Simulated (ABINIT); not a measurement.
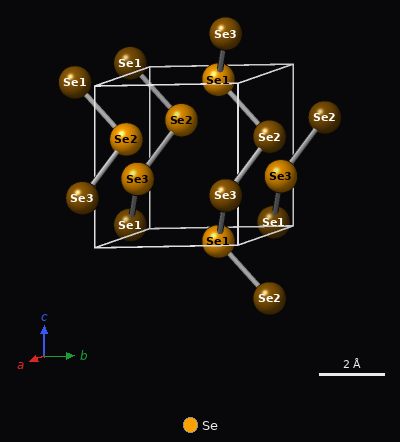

The input geometry (ball-and-stick view of the cell of the calculation, seen slightly off an axis; neighbours outside the cell are drawn fainter; atoms are numbered from 1 in the order of the input). An atom can appear more than once, as a periodic image.

# Se: rpa calculation (part 1 of 3)

Se (3 atoms in the cell), computed with Kohn-Sham DFT of a periodic cell, PBE, PseudoDojo NC SR PBE v0.4.1 standard, RPA, no spin polarisation (ABINIT 10.8.3).

The structure derives from an entry of the Crystallography Open Database.

### The input
```
# Datasets
ndtset 3

# Pseudopotentials
pp_dirpath "./"
pseudos "Se.upf"

# Structure
acell 3*1.0
rprim
     8.4614218219     0.0000000000     0.0000000000
    -4.2307109110     7.3278062436     0.0000000000
     0.0000000000     0.0000000000     9.5673174613
ntypat 1
znucl 34
natom 3
typat 1 1 1
chkprim 0
chksymtnons 0
tolsym 1.0e-6
xred
   0.7788149800   0.7788149800            0.0
            0.0   0.2211850200            2/3
   0.2211850200            0.0            1/3

# Plane-wave basis
ecut 43.0
ecutsm 0.5

# k points
kptopt 1
ngkpt 3 3 2
nshiftk 1
shiftk 0.0 0.0 0.0
istwfk *1

# Exchange and correlation
ixc 11

# Bands and occupations
occopt 1

# SCF cycle
nstep 80
diemac 6.0

# Output
iomode 3
prteig 0
prtebands 0

# Dataset 1: ground state
nband1 24
tolvrs1 1.0e-12
prtden1 1
prtwf1 0

# Dataset 2: empty bands at fixed density
iscf2 -2
getden2 1
nband2 233
nbdbuf2 20
tolwfr2 1.0e-12
nstep2 120
prtden2 0

# Dataset 3: screening
optdriver3 3
getwfk3 2
nband3 213
ecuteps3 6.8
ecutwfn3 26.0
inclvkb3 2
gwcalctyp3 1
gwrpacorr3 1
nfreqim3 12
```

Machine: 4 threads of AMD EPYC (Zen 5), 32 GiB of memory available, shared host.

Command:
```bash
mpirun --bind-to none -np 4 abinit run.abi > log 2>&1
```

### Log
```
.Version 10.8.3 of ABINIT
 DATASET    1 : space group P3_1 2 1 (#152); Bravais hP (primitive hexag.)
================================================================================
 Values of the parameters that define the memory need for DATASET  1.
     intxc =       0    ionmov =       0      iscf =       7    lmnmax =       6
     lnmax =       6     mgfft =      60  mpssoang =       3    mqgrid =    3001
     natom =       3  nloc_mem =       1    nspden =       1   nspinor =       1
    nsppol =       1      nsym =       6    n1xccc =    2501    ntypat =       1
    occopt =       1   xclevel =       2
       mpw =        8044          nfft =      150000          nkpt =           6
================================================================================
================================================================================

 DATASET    2 : space group P3_1 2 1 (#152); Bravais hP (primitive hexag.)
================================================================================
 Values of the parameters that define the memory need for DATASET  2.
     intxc =       0    ionmov =       0      iscf =      -2    lmnmax =       6
     lnmax =       6     mgfft =      60  mpssoang =       3    mqgrid =    3001
     natom =       3  nloc_mem =       1    nspden =       1   nspinor =       1
    nsppol =       1      nsym =       6    n1xccc =    2501    ntypat =       1
    occopt =       1   xclevel =       2
       mpw =        8044          nfft =      150000          nkpt =           6
================================================================================
================================================================================

 DATASET    3 : space group P3_1 2 1 (#152); Bravais hP (primitive hexag.)
================================================================================
 Values of the parameters that define the memory need for DATASET  3.
     intxc =       0    ionmov =       0      iscf =       7    lmnmax =       6
     lnmax =       6     mgfft =      45  mpssoang =       3    mqgrid =    3001
     natom =       3  nloc_mem =       1    nspden =       1   nspinor =       1
    nsppol =       1      nsym =       6    n1xccc =    2501    ntypat =       1
    occopt =       1   xclevel =       2
       mpw =        3790          nfft =       72000          nkpt =           6
================================================================================
================================================================================

--------------------------------------------------------------------------------
------------- Echo of variables that govern the present computation ------------
--------------------------------------------------------------------------------
 -outvars: echo values of preprocessed input variables --------
            acell      1.0000000000E+00  1.0000000000E+00  1.0000000000E+00 Bohr
              amu      7.89600000E+01
          chkprim           0
      chksymtnons           0
           diemac      6.00000000E+00
             ecut1     4.30000000E+01 Hartree
             ecut2     4.30000000E+01 Hartree
             ecut3     2.60000000E+01 Hartree
          ecuteps1     0.00000000E+00 Hartree
          ecuteps2     0.00000000E+00 Hartree
          ecuteps3     6.80000000E+00 Hartree
           ecutsm      5.00000000E-01 Hartree
          ecutwfn1     0.00000000E+00 Hartree
          ecutwfn2     0.00000000E+00 Hartree
          ecutwfn3     2.60000000E+01 Hartree
           getden1          0
           getden2          1
           getden3          0
           getwfk1          0
           getwfk2          0
           getwfk3          2
        gwcalctyp1          0
        gwcalctyp2          0
        gwcalctyp3          1
        gwrpacorr1          0
        gwrpacorr2          0
        gwrpacorr3          1
             iscf1          7
             iscf2         -2
             iscf3          7
              ixc          11
           jdtset        1    2    3
         kptrlatt        3    0    0      0    3    0      0    0    2
          kptrlen      1.91346349E+01
            natom           3
            nband1         24
            nband2        233
            nband3        213
           nbdbuf1          0
           nbdbuf2         20
           nbdbuf3          0
           ndtset           3
          nfreqim1         -1
          nfreqim2         -1
          nfreqim3         12
            ngfft1         50      50      60
            ngfft2         50      50      60
            ngfft3         40      40      45
             nkpt           6
           npweps1          0
           npweps2          0
           npweps3        515
            nstep1         80
            nstep2        120
            nstep3         80
             nsym           6
           ntypat           1
        optdriver1          0
        optdriver2          0
        optdriver3          3
           prtden1          1
           prtden2          0
           prtden3          1
        prtebands           0
           prteig           0
            prtwf1          0
            prtwf2          1
            prtwf3          1
            rprim      8.4614218219E+00  0.0000000000E+00  0.0000000000E+00
                      -4.2307109110E+00  7.3278062436E+00  0.0000000000E+00
                       0.0000000000E+00  0.0000000000E+00  9.5673174613E+00
          spgroup         152
           tolsym      1.00000000E-06
           tolvrs1     1.00000000E-12
           tolvrs2     0.00000000E+00
           tolvrs3     0.00000000E+00
           tolwfr1     0.00000000E+00
           tolwfr2     1.00000000E-12
           tolwfr3     0.00000000E+00
            typat      1  1  1
           xangst      1.7436077050E+00  3.0200171310E+00  0.0000000000E+00
                      -4.9518809347E-01  8.5769093644E-01  3.3752042444E+00
                       9.9037618692E-01  0.0000000000E+00  1.6876021222E+00
            xcart      3.2949410335E+00  5.7070052731E+00  0.0000000000E+00
                      -9.3576987746E-01  1.6208009705E+00  6.3782116409E+00
                       1.8715397549E+00  0.0000000000E+00  3.1891058204E+00
             xred      7.7881498000E-01  7.7881498000E-01  0.0000000000E+00
                       1.1756253346E-17  2.2118502000E-01  6.6666666667E-01
                       2.2118502000E-01  0.0000000000E+00  3.3333333333E-01
            znucl       34.00000

================================================================================

 chkinp: Checking input parameters for consistency, jdtset=   1.

 chkinp: Checking input parameters for consistency, jdtset=   2.

 chkinp: Checking input parameters for consistency, jdtset=   3.

================================================================================
== DATASET  1 ==================================================================

--- !DatasetInfo
iteration_state: {dtset: 1, }
dimensions: {natom: 3, nkpt: 6, mband: 24, nsppol: 1, nspinor: 1, nspden: 1, mpw: 8044, }
cutoff_energies: {ecut:  43.0, pawecutdg:  -1.0, }
electrons: {nelect:   4.80000000E+01, charge:   0.00000000E+00, occopt:   1.00000000E+00, tsmear:   1.00000000E-02, }
meta: {optdriver: 0, ionmov: 0, optcell: 0, iscf: 7, paral_kgb: 0, }
...

 Exchange-correlation functional for the present dataset will be:
  GGA: Perdew-Burke-Ernzerhof functional - ixc=11
  J.P.Perdew, K.Burke, M.Ernzerhof, PRL 77, 3865 (1996)

 Real(R)+Recip(G) space primitive vectors, cartesian coordinates (Bohr,Bohr^-1):
 R(1)=  8.4614218  0.0000000  0.0000000  G(1)=  0.1181834  0.0682332  0.0000000
 R(2)= -4.2307109  7.3278062  0.0000000  G(2)=  0.0000000  0.1364665  0.0000000
 R(3)=  0.0000000  0.0000000  9.5673175  G(3)=  0.0000000  0.0000000  0.1045225
 Unit cell volume ucvol=  5.9320870E+02 bohr^3
 Angles (23,13,12)=  9.00000000E+01  9.00000000E+01  1.20000000E+02 degrees

 getcut: wavevector=  0.0000  0.0000  0.0000  ngfft=  50  50  60
         ecut(hartree)=     43.000   => boxcut(ratio)=   2.00236

--- Pseudopotential description ------------------------------------------------
- pspini: atom type   1  psp file is ./Se.upf
  34.00000  16.00000  171031                  znucl, zion, pspdat
12 -101130 2 -1 1214                          pspcod,pspxc,lmax,lloc,mmax
     nproj     2     2     2

   4.25279791E+03                                ecore*ucvol(ha*bohr**3)
--------------------------------------------------------------------------------

================================================================================

--- !BeginCycle
iteration_state: {dtset: 1, }
solver: {iscf: 7, nstep: 80, nline: 4, wfoptalg: 0, }
tolerances: {tolvrs: 1.00E-12, }
...

     iter   Etot(hartree)      deltaE(h)  residm     vres2
 ETOT  1  -356.91380923006    -3.569E+02 1.946E+00 1.077E+03
 ETOT  2  -363.47478065197    -6.561E+00 5.398E-02 1.447E+03
 ETOT  3  -363.66007911188    -1.853E-01 5.097E-03 3.054E+02
 ETOT  4  -363.69106134686    -3.098E-02 1.288E-03 9.009E+01
 ETOT  5  -363.70323893862    -1.218E-02 2.844E-04 2.698E+00
 ETOT  6  -363.70363363272    -3.947E-04 5.177E-05 6.235E-02
 ETOT  7  -363.70364460992    -1.098E-05 5.851E-06 3.463E-02
 ETOT  8  -363.70365045820    -5.848E-06 2.241E-06 1.833E-03
 ETOT  9  -363.70365086967    -4.115E-07 1.508E-07 2.176E-04
 ETOT 10  -363.70365093305    -6.338E-08 7.420E-08 6.435E-08
 ETOT 11  -363.70365093894    -5.886E-09 4.343E-09 1.397E-08
 ETOT 12  -363.70365093992    -9.828E-10 2.096E-09 6.553E-10
 ETOT 13  -363.70365094009    -1.689E-10 1.097E-10 4.419E-10
 ETOT 14  -363.70365094011    -2.228E-11 5.035E-11 2.700E-11
 ETOT 15  -363.70365094012    -1.319E-11 3.067E-12 1.606E-11
 ETOT 16  -363.70365094011     7.731E-12 1.524E-12 1.184E-12
 ETOT 17  -363.70365094013    -1.108E-11 9.236E-14 5.298E-13

 At SCF step   17       vres2   =  5.30E-13 < tolvrs=  1.00E-12 =>converged.

 Cartesian components of stress tensor (hartree/bohr^3)
  sigma(1 1)= -8.66742648E-06  sigma(3 2)=  0.00000000E+00
  sigma(2 2)= -8.66740571E-06  sigma(3 1)=  0.00000000E+00
  sigma(3 3)= -1.29129984E-05  sigma(2 1)=  8.24041393E-14

--- !ResultsGS
iteration_state: {dtset: 1, }
comment   : Summary of ground state results
lattice_vectors:
- [  8.4614218,   0.0000000,   0.0000000, ]
- [ -4.2307109,   7.3278062,   0.0000000, ]
- [  0.0000000,   0.0000000,   9.5673175, ]
lattice_lengths: [   8.46142,    8.46142,    9.56732, ]
lattice_angles: [ 90.000,  90.000, 120.000, ] # degrees, (23, 13, 12)
lattice_volume:   5.9320870E+02
convergence: {deltae: -1.108E-11, res2:  5.298E-13, residm:  9.236E-14, diffor: null, }
etotal    :  -3.63703651E+02
entropy   :   0.00000000E+00
fermie    :   7.70898671E-02
cartesian_stress_tensor: # hartree/bohr^3
- [ -8.66742648E-06,   8.24041393E-14,   0.00000000E+00, ]
- [  8.24041393E-14,  -8.66740571E-06,   0.00000000E+00, ]
- [  0.00000000E+00,   0.00000000E+00,  -1.29129984E-05, ]
pressure_GPa:   2.9664E-01
xred      :
- [  7.7881E-01,   7.7881E-01,   0.0000E+00, Se]
- [  1.1756E-17,   2.2119E-01,   6.6667E-01, Se]
- [  2.2119E-01,   0.0000E+00,   3.3333E-01, Se]
cartesian_forces: # hartree/bohr
- [ -1.48999780E-03,  -2.58075190E-03,  -1.92131091E-26, ]
- [ -1.48999780E-03,   2.58075190E-03,   3.84262181E-26, ]
- [  2.97999561E-03,   2.03336728E-14,  -1.92131091E-26, ]
force_length_stats: {min:   2.97999561E-03, max:   2.97999561E-03, mean:   2.97999561E-03, }
...

 Integrated electronic density in atomic spheres:
 ------------------------------------------------
 Atom  Sphere_radius  Integrated_density
    1        2.00000         13.15948333
    2        2.00000         13.15948333
    3        2.00000         13.15948333
================================================================================

 ----iterations are completed or convergence reached----

 Mean square residual over all n,k,spin=   65.713E-17; max=  92.356E-15
 reduced coordinates (array xred) for    3 atoms
       0.778814980000      0.778814980000      0.000000000000
       0.000000000000      0.221185020000      0.666666666667
       0.221185020000      0.000000000000      0.333333333333
 rms dE/dt=  1.4558E-02; max dE/dt=  1.2607E-02; dE/dt below (all hartree)
    1       0.012607499932      0.012607499932      0.000000000000
    2       0.012607499932     -0.025214999863     -0.000000000000
    3      -0.025214999863      0.012607499932      0.000000000000

 cartesian coordinates (angstrom) at end:
    1      1.74360770499246     3.02001713095420     0.00000000000000
    2     -0.49518809346737     0.85769093644096     3.37520424437309
    3      0.99037618692303     0.00000000000000     1.68760212218655

 cartesian forces (hartree/bohr) at end:
    1     -0.00148999780380    -0.00258075190157    -0.00000000000000
    2     -0.00148999780380     0.00258075190155     0.00000000000000
    3      0.00297999560760     0.00000000000002    -0.00000000000000
 frms,max,avg= 1.7205013E-03 2.9799956E-03   0.000E+00  0.000E+00  0.000E+00 h/b

 cartesian forces (eV/Angstrom) at end:
    1     -0.07661876765845    -0.13270759851240    -0.00000000000000
    2     -0.07661876765845     0.13270759851135     0.00000000000000
    3      0.15323753531691     0.00000000000105    -0.00000000000000
 frms,max,avg= 8.8471732E-02 1.5323754E-01   0.000E+00  0.000E+00  0.000E+00 e/A
 length scales=  1.000000000000  1.000000000000  1.000000000000 bohr
              =  0.529177210544  0.529177210544  0.529177210544 angstroms
 Fermi (or HOMO) energy (hartree) =   0.07709   Average Vxc (hartree)=  -0.33466
 Eigenvalues (hartree) for nkpt=   6  k points:
 kpt#   1, nband= 24, wtk=  0.05556, kpt=  0.0000  0.0000  0.0000 (reduced coord)
  -1.68730   -1.68730   -1.68617   -1.68599   -1.68599   -1.68436   -1.67683   -1.67665
  -1.67665   -1.67486   -1.67486   -1.67474   -1.67289   -1.67199   -1.67199   -0.48166
  -0.34148   -0.34148   -0.05170   -0.05170   -0.04226    0.01727    0.01727    0.07313
 prteigrs : prtvol=0 or 1, do not print more k-points.

--- !EnergyTerms
iteration_state     : {dtset: 1, }
comment             : Components of total free energy in Hartree
kinetic             :  2.35177703247861E+02
hartree             :  1.18387600416025E+02
xc                  : -7.25415118678888E+01
Ewald energy        : -1.77924189550894E+02
psp_core            :  7.16914289868364E+00
local_psp           : -3.14578728676645E+02
non_local_psp       : -1.59393667407267E+02
total_energy        : -3.63703650940126E+02
total_energy_eV     : -9.89688052480521E+03
band_energy         : -5.28943554912015E+01
...

 Cartesian components of stress tensor (hartree/bohr^3)
  sigma(1 1)= -8.66742648E-06  sigma(3 2)=  0.00000000E+00
  sigma(2 2)= -8.66740571E-06  sigma(3 1)=  0.00000000E+00
  sigma(3 3)= -1.29129984E-05  sigma(2 1)=  8.24041393E-14

-Cartesian components of stress tensor (GPa)         [Pressure=  2.9664E-01 GPa]
- sigma(1 1)= -2.55004491E-01  sigma(3 2)=  0.00000000E+00
- sigma(2 2)= -2.55003880E-01  sigma(3 1)=  0.00000000E+00
- sigma(3 3)= -3.79913528E-01  sigma(2 1)=  2.42441348E-09

================================================================================
== DATASET  2 ==================================================================

--- !DatasetInfo
iteration_state: {dtset: 2, }
dimensions: {natom: 3, nkpt: 6, mband: 233, nsppol: 1, nspinor: 1, nspden: 1, mpw: 8044, }
cutoff_energies: {ecut:  43.0, pawecutdg:  -1.0, }
electrons: {nelect:   4.80000000E+01, charge:   0.00000000E+00, occopt:   1.00000000E+00, tsmear:   1.00000000E-02, }
meta: {optdriver: 0, ionmov: 0, optcell: 0, iscf: -2, paral_kgb: 0, }
...

 mkfilename : getden/=0, take file _DEN from output of DATASET   1.
```

Cost: the ABINIT run behind this (3 atoms in its input) took 5.5 min of wall time on 4 MPI ranks of AMD EPYC 9R45 (Zen 5). The machine was shared with other jobs.
